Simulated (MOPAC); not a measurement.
# C3H6 (cyclopropane): PM6-D3H4X

What is the adiabatic ionisation energy of C3H6 (cyclopropane) at PM6-D3H4X? 

Program for the calculation: MOPAC 23.2.5.

2 further runs of the same task are left out: 2 set aside as unsound or not needed.

**What was measured.**

From Active Thermochemical Tables, for the gas at 298.15 K: heat of formation 12.8 kcal/mol.

How close the calculation comes is told below.

## (1) Starting point

C3H6 has 9 atoms, charge 0, and is taken as a singlet. As SMILES, `C1CC1`. All atoms were displaced at random from a relaxed shape. The run starts from this shape.

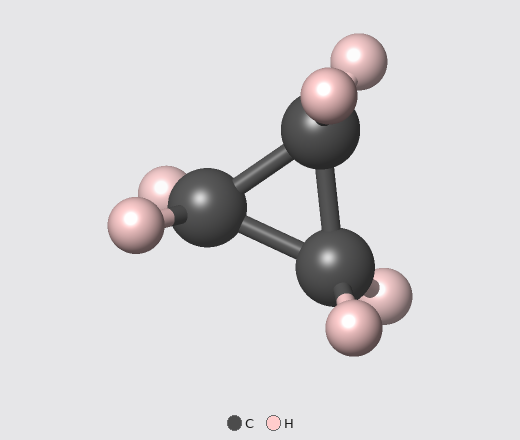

The structure, seen from a chosen angle (carbon dark grey, hydrogen pink).

## (2) A geometry optimisation at PM6-D3H4X

run.mop reads:

```
MULLIK GRADIENTS GNORM=0.02 DISP SINGLET CYCLES=300 PM6-D3H4X AUX(PRECISION=9) THREADS=1
PM6-D3H4X optimise
C1CC1
C     -0.523489     0.017533    -0.679004
C      0.716996     0.458183    -0.008030
C     -0.186363    -0.515071     0.668952
H     -1.337902     0.731979    -0.782956
H     -0.424308    -0.646434    -1.519979
H      0.777611     1.488599     0.364941
H      1.667373     0.103544    -0.380526
H      0.152379    -1.539042     0.788316
H     -0.774718    -0.153388     1.525557
```

On the command line:

```sh
mopac run.mop
```

run.out:

```text
MOPAC v23.2.5
PM6-D3H4X CALCULATION RESULTS
[...]
 *  GNORM      - EXIT WHEN GRADIENT NORM DROPS BELOW 0.020
[...]
           Empirical Formula: C3 H6  =     9 atoms
      MOLECULAR POINT GROUP   :   C2v
[...]
 CYCLE:     1 TIME:   0.008 TIME LEFT:  2.00D  GRAD.:    78.045 HEAT:  18.09999
[...]
 CYCLE:    21 TIME:   0.000 TIME LEFT:  2.00D  GRAD.:     0.019 HEAT:  16.09128
[...]
     SCF FIELD WAS ACHIEVED
[...]
                              SUM =         16.09128 KCAL/MOL = FINAL HEAT OF FORMATION
          TOTAL ENERGY            =       -448.37207 EV
          ELECTRONIC ENERGY       =      -1450.29768 EV
          CORE-CORE REPULSION     =       1001.92561 EV
          COSMO AREA              =         88.21 SQUARE ANGSTROMS
          COSMO VOLUME            =         70.64 CUBIC ANGSTROMS
          GRADIENT NORM           =          0.01853          =       0.00618 PER ATOM
          IONIZATION POTENTIAL    =         11.361242 EV
          HOMO LUMO ENERGIES (EV) =        -11.361  2.661
          NO. OF FILLED LEVELS    =          9
          MOLECULAR WEIGHT        =         42.0804         POINT GROUP:  D3h
[...]
                             CARTESIAN COORDINATES
   1    C       -0.533859618     0.014128675    -0.695024634
   2    C        0.738063457     0.471919000    -0.003431287
   3    C       -0.188525619    -0.513633433     0.686182394
   4    H       -1.362543218     0.723990940    -0.793478831
   5    H       -0.450545587    -0.663609921    -1.551765784
   6    H        0.788844013     1.498419805     0.376122558
   7    H        1.700457485     0.110522272    -0.382261133
   8    H        0.133328692    -1.556281968     0.784315411
   9    H       -0.778567198    -0.168411490     1.542369464
           Empirical Formula: C3 H6  =     9 atoms
      MOLECULAR POINT GROUP   :   D3h
[...]
              NET ATOMIC CHARGES AND DIPOLE CONTRIBUTIONS
  ATOM NO.   TYPE          CHARGE      No. of ELECS.   s-Pop       p-Pop
    1          C          -0.303652        4.3037     1.08363     3.22002
    2          C          -0.303569        4.3036     1.08363     3.21994
    3          C          -0.303604        4.3036     1.08363     3.21998
    4          H           0.151806        0.8482     0.84819
    5          H           0.151801        0.8482     0.84820
    6          H           0.151808        0.8482     0.84819
    7          H           0.151800        0.8482     0.84820
    8          H           0.151807        0.8482     0.84819
    9          H           0.151804        0.8482     0.84820
 DIPOLE           X         Y         Z       TOTAL
 POINT-CHG.    -0.000    -0.000     0.000     0.000
 HYBRID        -0.000    -0.000    -0.000     0.000
 SUM           -0.000    -0.000    -0.000     0.000
[...]
 * JOB ENDED NORMALLY *
[...]
```

It took 0.1 s on 1 thread of AMD EPYC 7R43 (Zen 3), shared host.

Step by step:

| step | energy from the first frame kept (eV) | largest force (eV/Å) |
| --- | --- | --- |
| 0 | 0.0000 | 2.0444 |
| 1 | -0.0475 | 1.2010 |
| 2 | -0.0749 | 0.4680 |
| 3 | -0.0815 | 0.2204 |
| 4 | -0.0837 | 0.2025 |
| 5 | -0.0853 | 0.1553 |
| 6 | -0.0858 | 0.2334 |
| 7 | -0.0865 | 0.1168 |
| 8 | -0.0869 | 0.0607 |
| 9 | -0.0870 | 0.0281 |
| 10 | -0.0871 | 0.0138 |
| 11 | -0.0871 | 0.0092 |
| 12 | -0.0871 | 0.0085 |
| 13 | -0.0871 | 0.0052 |
| 14 | -0.0871 | 0.0033 |
| 15 | -0.0871 | 0.0028 |
| 16 | -0.0871 | 0.0019 |
| 17 | -0.0871 | 0.0015 |
| 18 | -0.0871 | 0.0009 |
| 19 | -0.0871 | 0.0005 |
| 20 | -0.0871 | 0.0004 |

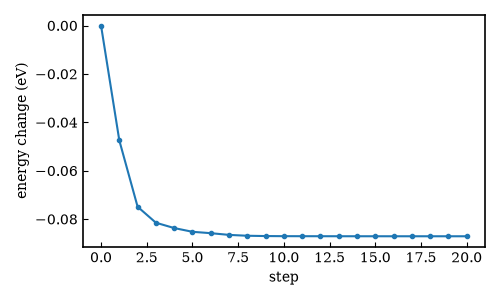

Energy along the run.

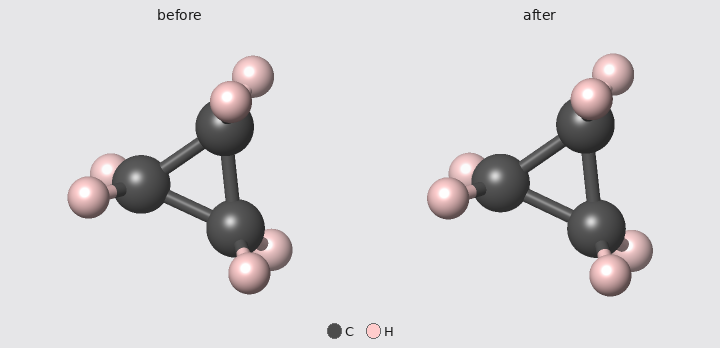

Before and after, at one scale.

After the run. Bond lengths: C1–C2 1.518 Å, C1–C3 1.518 Å, C2–C3 1.518 Å, C1–H4 1.096 Å, C1–H5 1.096 Å, C2–H6 1.096 Å, C2–H7 1.096 Å, C3–H8 1.096 Å, C3–H9 1.096 Å. Some angles: C1–C2–C3 60.0°, C2–C1–C3 60.0°, C1–C3–C2 60.0°, C1–C2–H6 118.6°, C1–C2–H7 118.6°, C3–C2–H6 118.6°, C3–C2–H7 118.6°, C2–C1–H4 118.6°, C2–C1–H5 118.6°, C3–C1–H4 118.6°.

## (3) The doublet cation: a structure relaxation at PM6-D3H4X

run.mop reads:

```
PM6-D3H4X CHARGE=1 DISP GNORM=0.05 DOUBLET UHF CYCLES=300 AUX(PRECISION=9) THREADS=1
C3H6

C     -0.533860 +1     0.014129 +1    -0.695025 +1
C      0.738063 +1     0.471919 +1    -0.003431 +1
C     -0.188526 +1    -0.513633 +1     0.686182 +1
H     -1.362543 +1     0.723991 +1    -0.793479 +1
H     -0.450546 +1    -0.663610 +1    -1.551766 +1
H      0.788844 +1     1.498420 +1     0.376123 +1
H      1.700457 +1     0.110522 +1    -0.382261 +1
H      0.133329 +1    -1.556282 +1     0.784315 +1
H     -0.778567 +1    -0.168411 +1     1.542369 +1
```

On the command line:

```sh
mopac run.mop
```

run.out, cut to the lines that bear on the results:

```text
MOPAC v23.2.5
PM6-D3H4X CALCULATION RESULTS
[...]
 *  GNORM      - EXIT WHEN GRADIENT NORM DROPS BELOW 0.050
[...]
           Empirical Formula: C3 H6  =     9 atoms
      MOLECULAR POINT GROUP   :   D3h
[...]
 CYCLE:     1 TIME:   0.023 TIME LEFT:  2.00D  GRAD.:   175.990 HEAT:  270.2998
[...]
 CYCLE:    25 TIME:   0.008 TIME LEFT:  2.00D  GRAD.:     0.039 HEAT:  246.8856
[...]
     SCF FIELD WAS ACHIEVED
[...]
                              SUM =        246.88559 KCAL/MOL = FINAL HEAT OF FORMATION
          TOTAL ENERGY            =       -438.32584 EV
          ELECTRONIC ENERGY       =      -1408.85439 EV
          CORE-CORE REPULSION     =        970.52855 EV
          COSMO AREA              =         90.04 SQUARE ANGSTROMS
          COSMO VOLUME            =         72.87 CUBIC ANGSTROMS
          GRADIENT NORM           =          0.03942          =       0.01314 PER ATOM
          IONIZATION POTENTIAL    =         16.873775 EV
          ALPHA SOMO LUMO (EV)    =        -16.874 -7.339
          BETA  SOMO LUMO (EV)    =        -18.494 -8.244
          NO. OF ALPHA ELECTRONS  =          9
          NO. OF BETA  ELECTRONS  =          8
          MOLECULAR WEIGHT        =         42.0804         POINT GROUP:  C2v
[...]
                             CARTESIAN COORDINATES
[...]
              NET ATOMIC CHARGES AND DIPOLE CONTRIBUTIONS
  ATOM NO.   TYPE          CHARGE      No. of ELECS.   s-Pop       p-Pop
    1          C          -0.367443        4.3674     1.10815     3.25930
    2          C           0.034288        3.9657     1.19667     2.76904
    3          C           0.034158        3.9658     1.19665     2.76919
    4          H           0.249342        0.7507     0.75066
    5          H           0.249259        0.7507     0.75074
    6          H           0.200117        0.7999     0.79988
    7          H           0.200071        0.7999     0.79993
    8          H           0.200121        0.7999     0.79988
    9          H           0.200086        0.7999     0.79991
 DIPOLE           X         Y         Z       TOTAL
 POINT-CHG.     0.590    -0.025     0.757     0.960
 HYBRID         0.110    -0.005     0.141     0.179
 SUM            0.700    -0.030     0.899     1.140
[...]
                    (S**2)  =    0.766779
[...]
 * JOB ENDED NORMALLY *
[...]
```

Run time: 0.14 s. Hardware: 1 thread of AMD EPYC 7R43 (Zen 3), shared host.

Step by step:

| step | energy from the first frame kept (eV) | largest force (eV/Å) |
| --- | --- | --- |
| 0 | 0.0000 | 5.1685 |
| 1 | -0.7678 | 1.8870 |
| 2 | -0.8943 | 1.8410 |
| 3 | -0.9316 | 1.5151 |
| 4 | -0.9500 | 1.0943 |
| 5 | -0.9759 | 0.5997 |
| 6 | -0.9787 | 0.6017 |
| 7 | -0.9945 | 0.2496 |
| 8 | -1.0035 | 0.1980 |
| 9 | -1.0111 | 0.2750 |
| 10 | -1.0131 | 0.1534 |
| 11 | -1.0145 | 0.0560 |
| 12 | -1.0149 | 0.0490 |
| 13 | -1.0151 | 0.0212 |
| 14 | -1.0152 | 0.0158 |
| 15 | -1.0152 | 0.0149 |
| 16 | -1.0152 | 0.0107 |
| 17 | -1.0153 | 0.0140 |
| 18 | -1.0153 | 0.0122 |
| 19 | -1.0153 | 0.0074 |
| 20 | -1.0153 | 0.0057 |
| 21 | -1.0153 | 0.0050 |
| 22 | -1.0153 | 0.0038 |
| 23 | -1.0153 | 0.0015 |
| 24 | -1.0153 | 0.0010 |

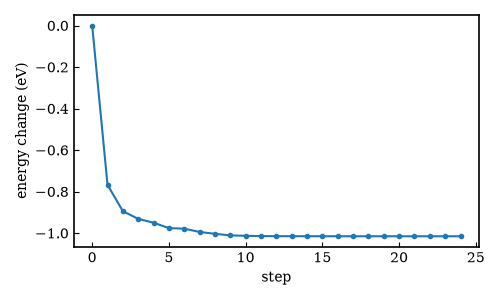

Energy along the run.

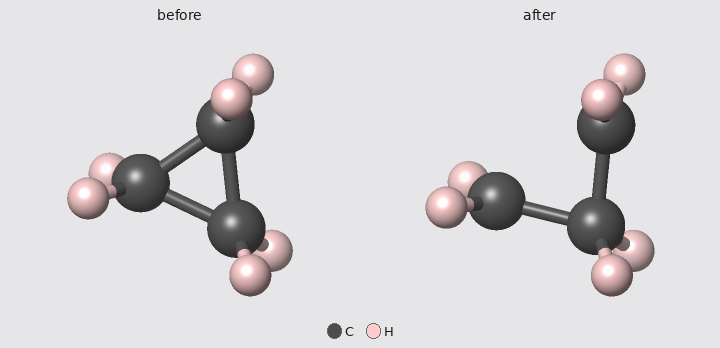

Before and after, at one scale.

After the run. Bond lengths: C1–C2 1.476 Å, C1–C3 1.476 Å, C1–H4 1.129 Å, C1–H5 1.129 Å, C2–H6 1.101 Å, C2–H7 1.101 Å, C3–H8 1.101 Å, C3–H9 1.101 Å. Some angles: C2–C1–C3 83.5°, C1–C2–H6 120.8°, C1–C2–H7 120.8°, C2–C1–H4 115.8°, C2–C1–H5 115.7°, C3–C1–H4 115.7°, C3–C1–H5 115.7°, C1–C3–H8 120.8°, C1–C3–H9 120.8°, H6–C2–H7 118.2°. A long bond or contact: C2–C3 1.965 Å.

## (4) Outcome

Level: PM6-D3H4X.

| quantity | value |
| --- | --- |
| run 1, PM6-D3H4X: total energy at the end | -16.47737 Eh |
| run 1, PM6-D3H4X: dipole moment | 0.00 D |
| run 1, PM6-D3H4X: HOMO energy | -11.36 eV |
| run 1, PM6-D3H4X: LUMO energy | 2.66 eV |
| run 1, PM6-D3H4X: HOMO–LUMO gap | 14.02 eV |
| run 1, PM6-D3H4X: dispersion energy | -1.37 kJ/mol |
| run 1, PM6-D3H4X: heat of formation | 16.1 kcal/mol |
| doublet cation: total energy at the end | -16.10818 Eh |
| doublet cation: HOMO energy (over α and β) | -16.87 eV |
| doublet cation: LUMO energy (over α and β) | -8.24 eV |
| doublet cation: dispersion energy | -1.50 kJ/mol |
| doublet cation: heat of formation | 246.9 kcal/mol |
| doublet cation: ⟨S²⟩ | 0.767 |
| adiabatic ionisation energy (to the doublet cation, no zero-point term) | 10.008 eV |

In words: The adiabatic ionisation energy (to the doublet cation, no zero-point term) is 10.01 eV (966 kJ/mol). The second species lost a bond as it relaxed, so this leads to another structure. The optimisation (run 1, PM6-D3H4X) took 20 steps and changed the energy by -0.087 eV. Mulliken charges (run 1, PM6-D3H4X) run from -0.40 on C1 to +0.20 on H4. The measured heat of formation at 298 K is 12.8 kcal/mol (Active Thermochemical Tables); the method is off by +3.3 kcal/mol. The optimisation (doublet cation) took 24 steps and changed the energy by -1.015 eV.
